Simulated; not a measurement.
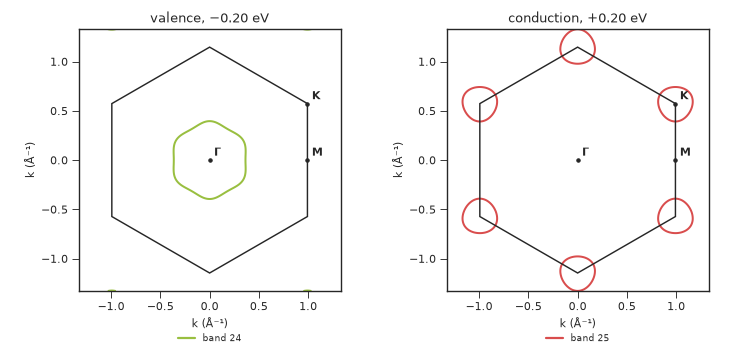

A single layer of ZrBrN (space group of the slab cell P-3m1): constant-energy contours at both band edges (energies from each edge).

Method: DFT PBE, scalar-relativistic, plane waves, PAW; levels and slopes on a dense k mesh at the converged density. No spin polarisation. k mesh for the levels: 54×54×1. The geometry was not relaxed. The cell comes from a database of computed structures, not from a measurement.

Masses come from a second pass at points close to the extrema; at the energies drawn a band may no longer be parabolic.

Q: What kind of gap has this crystal, and what size does the calculation give?

A: The gap is indirect, 1.67 eV at this level of theory (semilocal functionals give gaps that are too small, and can reorder valleys that lie close).

Q: Give the valleys and their effective masses.

A: Valence band (extrema up to 0.20 eV from the edge): six equivalent maxima on the K–Γ line, nearly flat in one direction, with mass 0.97 mₑ across. Band 24 forms the valence edge. The surfaces also take in Γ, where this band lies 0.03 eV below its edge, so they needn't be separate pockets.
Conduction band (extrema up to 0.20 eV from the edge): two equivalent minima at K, mass 0.58 mₑ in all directions. Band 25 forms the conduction edge.

Spin-orbit coupling, left out here, can change the gap, its kind, the place of the band edges and the masses, since the compound holds Zr and Br.

Timing: a run of the calculation behind this (6 atoms in its input) took 66 s on 2 threads of Arm Neoverse V1, with a peak memory of 1.1 GiB. The command was `dft run input.yaml --threads 2 --pin off --max-ram 5120MiB --backend cpu --events-out ev --progress --plain --runs-dir out`. The host was shared, and the program was a development build.
